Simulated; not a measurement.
# AlSi (doublet): SPW92, PBE, r2SCAN, PBE0, B3LYP over a scan of the distance Si1–Al2, cc-pVTZ

How well do these functionals follow the top wave-function level for AlSi (doublet) over a scan of the distance Si1–Al2?

Method: cc-pVTZ, all electrons in the functionals; program: unnamed code, Gaussian basis.

The runs, in order: SPW92, PBE, r2SCAN, PBE0, B3LYP, at 2.170 Å; 2.398 Å; 2.579 Å; 3.245 Å; 4.547 Å; 6.558 Å.

38 further runs of the same task are left out: 3 for a known fault of the program, 31 that didn't finish, 4 set aside as unsound or not needed.

## 1. The geometry

The geometry derives from a PBE0/def2-TZVP stationary point (not a proven minimum). One bond is set to the value named and the two fragments are kept rigid.

2 atoms, charge 0, spin multiplicity 2.

Atoms are counted from 1 here; the program's logs count them from 0.

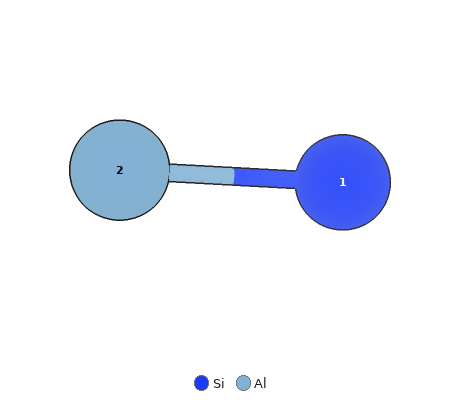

The structure; silicon blue, aluminium light blue; atoms are numbered from 1 in the order of the file.

No dispersion term is added. B3LYP takes the VWN-RPA correlation.

The geometry shown and the zero of energy belong to the point 2.398 Å. The yardstick, RCCSD(T), and other wave-function levels (R restricted, U unrestricted, valence and pair active spaces) come from earlier runs.

## 2. SPW92, 2.170 Å

The input, in.yaml:

```yaml
crystal:
  periodic: [false, false, false]
  atoms:
    - {symbol: Si, position_ang: [0.000000, 0.000000, 0.000000]}
    - {symbol: Al, position_ang: [0.000000, 0.000000, 2.170000]}
basis:
  gaussian: {orbitals: cc-pVTZ}
magnetization: {spin_polarized: true, initial_magnetization: 1}
hamiltonian: {xc: {name: SPW92}}
```

Command:

```sh
$ dft run in.yaml --threads 1 --pin off --events-out ev --progress --plain --max-ram 2393MiB
```

Output, shortened:

```text
Functional definition: SPW92
  name "SPW92"
  cite "Dirac, Proc. Camb. Phil. Soc. 26, 376 (1930) doi:10.1017/S0305004100016108"
  cite "Slater, Phys. Rev. 81, 385 (1951) doi:10.1103/PhysRev.81.385"
  cite "Perdew & Wang, Phys. Rev. B 45, 13244 (1992) doi:10.1103/PhysRevB.45.13244"
[...]
548 factors; their error is unknown
[...]
mean field -14411.30829458 eV, -529.6058114904 hartree, gradient 6.7e-6 eV, S^2 1.584241; 19 other end points of the search recorded, 0 dependent functions left out
reference -14411.30831824 eV, -529.6058123596 hartree; 14, 13 occupied and 54, 55 virtual orbitals, 548 factors
Total energy: -14411.30831824 eV, -529.6058123596 hartree
```

Wall time 26 s (1 thread of AMD EPYC, shared host).

From the report: ⟨S²⟩ of the determinant 1.584 (pure doublet: 0.75). The determinant is far from a pure spin state, so its energy mixes those of several spin states (harmless only where they are near-degenerate, as at dissociation).

## 3. SPW92, 2.398 Å

Edit in.yaml of step 2 so:

```diff
@@ -4,3 +4,3 @@
     - {symbol: Si, position_ang: [0.000000, 0.000000, 0.000000]}
-    - {symbol: Al, position_ang: [0.000000, 0.000000, 2.170000]}
+    - {symbol: Al, position_ang: [0.000000, 0.000000, 2.397686]}
 basis:
```

The command is unchanged.

Output, shortened:

```text
Functional definition: SPW92
  name "SPW92"
  cite "Dirac, Proc. Camb. Phil. Soc. 26, 376 (1930) doi:10.1017/S0305004100016108"
  cite "Slater, Phys. Rev. 81, 385 (1951) doi:10.1103/PhysRev.81.385"
  cite "Perdew & Wang, Phys. Rev. B 45, 13244 (1992) doi:10.1103/PhysRevB.45.13244"
[...]
548 factors; their error is unknown
[...]
mean field -14411.55057444 eV, -529.6147151109 hartree, gradient 7.7e-6 eV, S^2 1.758191; 15 other end points of the search recorded, 0 dependent functions left out
reference -14411.55059895 eV, -529.6147160117 hartree; 14, 13 occupied and 54, 55 virtual orbitals, 548 factors
Total energy: -14411.55059895 eV, -529.6147160117 hartree
```

It took 27 s on 1 thread of AMD EPYC, shared host.

From the report: ⟨S²⟩ of the determinant 1.758 (pure doublet: 0.75). The determinant is far from a pure spin state, so its energy mixes those of several spin states (harmless only where they are near-degenerate, as at dissociation).

## 4. SPW92, 2.579 Å

Edit in.yaml of step 3 so:

```diff
@@ -4,3 +4,3 @@
     - {symbol: Si, position_ang: [0.000000, 0.000000, 0.000000]}
-    - {symbol: Al, position_ang: [0.000000, 0.000000, 2.397686]}
+    - {symbol: Al, position_ang: [0.000000, 0.000000, 2.579000]}
 basis:
```

The command is unchanged.

Output, shortened:

```text
Functional definition: SPW92
  name "SPW92"
  cite "Dirac, Proc. Camb. Phil. Soc. 26, 376 (1930) doi:10.1017/S0305004100016108"
  cite "Slater, Phys. Rev. 81, 385 (1951) doi:10.1103/PhysRev.81.385"
  cite "Perdew & Wang, Phys. Rev. B 45, 13244 (1992) doi:10.1103/PhysRevB.45.13244"
[...]
548 factors; their error is unknown
[...]
mean field -14411.44596237 eV, -529.6108706884 hartree, gradient 4.0e-6 eV, S^2 1.758143; 13 other end points of the search recorded, 0 dependent functions left out
reference -14411.44598729 eV, -529.6108716039 hartree; 14, 13 occupied and 54, 55 virtual orbitals, 548 factors
Total energy: -14411.44598729 eV, -529.6108716039 hartree
```

It took 33 s on 1 thread of AMD EPYC, shared host.

From the report: ⟨S²⟩ of the determinant 1.758 (pure doublet: 0.75). The determinant is far from a pure spin state, so its energy mixes those of several spin states (harmless only where they are near-degenerate, as at dissociation).

From 2.398 Å: +10.1 kJ/mol.

## 5. SPW92, 3.245 Å

Edit in.yaml of step 4 so:

```diff
@@ -4,3 +4,3 @@
     - {symbol: Si, position_ang: [0.000000, 0.000000, 0.000000]}
-    - {symbol: Al, position_ang: [0.000000, 0.000000, 2.579000]}
+    - {symbol: Al, position_ang: [0.000000, 0.000000, 3.245000]}
 basis:
```

The command is unchanged.

Output, shortened:

```text
Functional definition: SPW92
  name "SPW92"
  cite "Dirac, Proc. Camb. Phil. Soc. 26, 376 (1930) doi:10.1017/S0305004100016108"
  cite "Slater, Phys. Rev. 81, 385 (1951) doi:10.1103/PhysRev.81.385"
  cite "Perdew & Wang, Phys. Rev. B 45, 13244 (1992) doi:10.1103/PhysRevB.45.13244"
[...]
548 factors; their error is unknown
[...]
mean field -14410.59923402 eV, -529.5797539952 hartree, gradient 8.6e-6 eV, S^2 1.538826; 17 other end points of the search recorded, 0 dependent functions left out
reference -14410.59926068 eV, -529.5797549750 hartree; 14, 13 occupied and 54, 55 virtual orbitals, 548 factors
Total energy: -14410.59926068 eV, -529.5797549750 hartree
```

Run time: 33 s. Hardware: 1 thread of AMD EPYC, shared host.

From the report: ⟨S²⟩ of the determinant 1.539 (pure doublet: 0.75). The determinant is far from a pure spin state, so its energy mixes those of several spin states (harmless only where they are near-degenerate, as at dissociation).

From 2.398 Å: +91.8 kJ/mol.

## 6. SPW92, 4.547 Å

Edit in.yaml of step 5 so:

```diff
@@ -4,3 +4,3 @@
     - {symbol: Si, position_ang: [0.000000, 0.000000, 0.000000]}
-    - {symbol: Al, position_ang: [0.000000, 0.000000, 3.245000]}
+    - {symbol: Al, position_ang: [0.000000, 0.000000, 4.547000]}
 basis:
```

The command is unchanged.

Output, shortened:

```text
Functional definition: SPW92
  name "SPW92"
  cite "Dirac, Proc. Camb. Phil. Soc. 26, 376 (1930) doi:10.1017/S0305004100016108"
  cite "Slater, Phys. Rev. 81, 385 (1951) doi:10.1103/PhysRev.81.385"
  cite "Perdew & Wang, Phys. Rev. B 45, 13244 (1992) doi:10.1103/PhysRevB.45.13244"
[...]
548 factors; their error is unknown
[...]
mean field -14409.30245902 eV, -529.5320983928 hartree, gradient 3.7e-6 eV, S^2 1.588953; 21 other end points of the search recorded, 0 dependent functions left out
reference -14409.30248799 eV, -529.5320994578 hartree; 14, 13 occupied and 54, 55 virtual orbitals, 548 factors
Total energy: -14409.30248799 eV, -529.5320994578 hartree
```

It took 33 s on 1 thread of AMD EPYC, shared host.

From the report: ⟨S²⟩ of the determinant 1.589 (pure doublet: 0.75). The determinant is far from a pure spin state, so its energy mixes those of several spin states (harmless only where they are near-degenerate, as at dissociation).

From 2.398 Å: +216.9 kJ/mol.

## 7. SPW92, 6.558 Å

Edit in.yaml of step 6 so:

```diff
@@ -4,3 +4,3 @@
     - {symbol: Si, position_ang: [0.000000, 0.000000, 0.000000]}
-    - {symbol: Al, position_ang: [0.000000, 0.000000, 4.547000]}
+    - {symbol: Al, position_ang: [0.000000, 0.000000, 6.558000]}
 basis:
```

Launched as before.

Output, shortened:

```text
Functional definition: SPW92
  name "SPW92"
  cite "Dirac, Proc. Camb. Phil. Soc. 26, 376 (1930) doi:10.1017/S0305004100016108"
  cite "Slater, Phys. Rev. 81, 385 (1951) doi:10.1103/PhysRev.81.385"
  cite "Perdew & Wang, Phys. Rev. B 45, 13244 (1992) doi:10.1103/PhysRevB.45.13244"
[...]
548 factors; their error is unknown
[...]
mean field -14408.87145057 eV, -529.5162591247 hartree, gradient 2.0e-6 eV, S^2 1.753390; 13 other end points of the search recorded, 0 dependent functions left out
reference -14408.87148418 eV, -529.5162603596 hartree; 14, 13 occupied and 54, 55 virtual orbitals, 548 factors
Total energy: -14408.87148418 eV, -529.5162603596 hartree
```

Wall time 22 s (1 thread of AMD EPYC, shared host).

From the report: ⟨S²⟩ of the determinant 1.753 (pure doublet: 0.75). The determinant is far from a pure spin state, so its energy mixes those of several spin states (harmless only where they are near-degenerate, as at dissociation).

From 2.398 Å: +258.5 kJ/mol.

## 8. PBE, 2.170 Å

The input, in.yaml:

```yaml
crystal:
  periodic: [false, false, false]
  atoms:
    - {symbol: Si, position_ang: [0.000000, 0.000000, 0.000000]}
    - {symbol: Al, position_ang: [0.000000, 0.000000, 2.170000]}
basis:
  gaussian: {orbitals: cc-pVTZ}
magnetization: {spin_polarized: true, initial_magnetization: 1}
hamiltonian: {xc: {name: PBE}}
output: {orbitals: {seedname: orbitals}}
```

The command is unchanged.

Output, shortened:

```text
Functional definition: PBE
  name "PBE"
  cite "Perdew, Burke & Ernzerhof, Phys. Rev. Lett. 77, 3865 (1996) doi:10.1103/PhysRevLett.77.3865"
  parent pbe
[...]
548 factors; their error is unknown
[...]
mean field -14463.81541026 eV, -531.5354124007 hartree, gradient 5.5e-6 eV, S^2 1.755993; 19 other end points of the search recorded, 0 dependent functions left out
reference -14463.81543779 eV, -531.5354134126 hartree; 14, 13 occupied and 54, 55 virtual orbitals, 548 factors
Total energy: -14463.81543779 eV, -531.5354134126 hartree
```

Wall time 61 s (1 thread of AMD EPYC, shared host).

From the report: ⟨S²⟩ of the determinant 1.756 (pure doublet: 0.75). The determinant is far from a pure spin state, so its energy mixes those of several spin states (harmless only where they are near-degenerate, as at dissociation).

## 9. PBE, 2.398 Å

Edit in.yaml of step 8 so:

```diff
@@ -4,3 +4,3 @@
     - {symbol: Si, position_ang: [0.000000, 0.000000, 0.000000]}
-    - {symbol: Al, position_ang: [0.000000, 0.000000, 2.170000]}
+    - {symbol: Al, position_ang: [0.000000, 0.000000, 2.397686]}
 basis:
```

The command is unchanged.

Output, shortened:

```text
Functional definition: PBE
  name "PBE"
  cite "Perdew, Burke & Ernzerhof, Phys. Rev. Lett. 77, 3865 (1996) doi:10.1103/PhysRevLett.77.3865"
  parent pbe
[...]
548 factors; their error is unknown
[...]
mean field -14464.13590244 eV, -531.5471902711 hartree, gradient 6.7e-6 eV, S^2 1.772448; 12 other end points of the search recorded, 0 dependent functions left out
reference -14464.13593088 eV, -531.5471913164 hartree; 14, 13 occupied and 54, 55 virtual orbitals, 548 factors
Total energy: -14464.13593088 eV, -531.5471913164 hartree
```

Wall time 43 s (1 thread of AMD EPYC, shared host).

From the report: ⟨S²⟩ of the determinant 1.772 (pure doublet: 0.75). The determinant is far from a pure spin state, so its energy mixes those of several spin states (harmless only where they are near-degenerate, as at dissociation).

## 10. PBE, 2.579 Å

Edit in.yaml of step 9 so:

```diff
@@ -4,3 +4,3 @@
     - {symbol: Si, position_ang: [0.000000, 0.000000, 0.000000]}
-    - {symbol: Al, position_ang: [0.000000, 0.000000, 2.397686]}
+    - {symbol: Al, position_ang: [0.000000, 0.000000, 2.579000]}
 basis:
```

Launched as before.

Output, shortened:

```text
Functional definition: PBE
  name "PBE"
  cite "Perdew, Burke & Ernzerhof, Phys. Rev. Lett. 77, 3865 (1996) doi:10.1103/PhysRevLett.77.3865"
  parent pbe
[...]
548 factors; their error is unknown
[...]
mean field -14464.05995490 eV, -531.5443992507 hartree, gradient 7.1e-6 eV, S^2 1.772866; 17 other end points of the search recorded, 0 dependent functions left out
reference -14464.05998401 eV, -531.5444003203 hartree; 14, 13 occupied and 54, 55 virtual orbitals, 548 factors
Total energy: -14464.05998401 eV, -531.5444003203 hartree
```

Wall time 60 s (1 thread of AMD EPYC, shared host).

From the report: ⟨S²⟩ of the determinant 1.773 (pure doublet: 0.75). The determinant is far from a pure spin state, so its energy mixes those of several spin states (harmless only where they are near-degenerate, as at dissociation).

From 2.398 Å: +7.3 kJ/mol.

## 11. PBE, 3.245 Å

Edit in.yaml of step 10 so:

```diff
@@ -4,3 +4,3 @@
     - {symbol: Si, position_ang: [0.000000, 0.000000, 0.000000]}
-    - {symbol: Al, position_ang: [0.000000, 0.000000, 2.579000]}
+    - {symbol: Al, position_ang: [0.000000, 0.000000, 3.245000]}
 basis:
```

The command is unchanged.

Output, shortened:

```text
Functional definition: PBE
  name "PBE"
  cite "Perdew, Burke & Ernzerhof, Phys. Rev. Lett. 77, 3865 (1996) doi:10.1103/PhysRevLett.77.3865"
  parent pbe
[...]
548 factors; their error is unknown
[...]
mean field -14463.27095711 eV, -531.5154041167 hartree, gradient 4.1e-6 eV, S^2 1.628103; 16 other end points of the search recorded, 0 dependent functions left out
reference -14463.27098761 eV, -531.5154052375 hartree; 14, 13 occupied and 54, 55 virtual orbitals, 548 factors
Total energy: -14463.27098761 eV, -531.5154052375 hartree
```

Wall time 65 s (1 thread of AMD EPYC, shared host).

From the report: ⟨S²⟩ of the determinant 1.628 (pure doublet: 0.75). The determinant is far from a pure spin state, so its energy mixes those of several spin states (harmless only where they are near-degenerate, as at dissociation).

From 2.398 Å: +83.5 kJ/mol.

## 12. PBE, 4.547 Å

Edit in.yaml of step 11 so:

```diff
@@ -4,3 +4,3 @@
     - {symbol: Si, position_ang: [0.000000, 0.000000, 0.000000]}
-    - {symbol: Al, position_ang: [0.000000, 0.000000, 3.245000]}
+    - {symbol: Al, position_ang: [0.000000, 0.000000, 4.547000]}
 basis:
```

The command is unchanged.

Output, shortened:

```text
Functional definition: PBE
  name "PBE"
  cite "Perdew, Burke & Ernzerhof, Phys. Rev. Lett. 77, 3865 (1996) doi:10.1103/PhysRevLett.77.3865"
  parent pbe
[...]
548 factors; their error is unknown
[...]
mean field -14462.05137218 eV, -531.4705851973 hartree, gradient 4.7e-6 eV, S^2 1.688389; 23 other end points of the search recorded, 0 dependent functions left out
reference -14462.05140608 eV, -531.4705864430 hartree; 14, 13 occupied and 54, 55 virtual orbitals, 548 factors
Total energy: -14462.05140608 eV, -531.4705864430 hartree
```

It took 69 s on 1 thread of AMD EPYC, shared host.

From the report: ⟨S²⟩ of the determinant 1.688 (pure doublet: 0.75). The determinant is far from a pure spin state, so its energy mixes those of several spin states (harmless only where they are near-degenerate, as at dissociation).

From 2.398 Å: +201.1 kJ/mol.

(Part 1 of 3 ends here.)
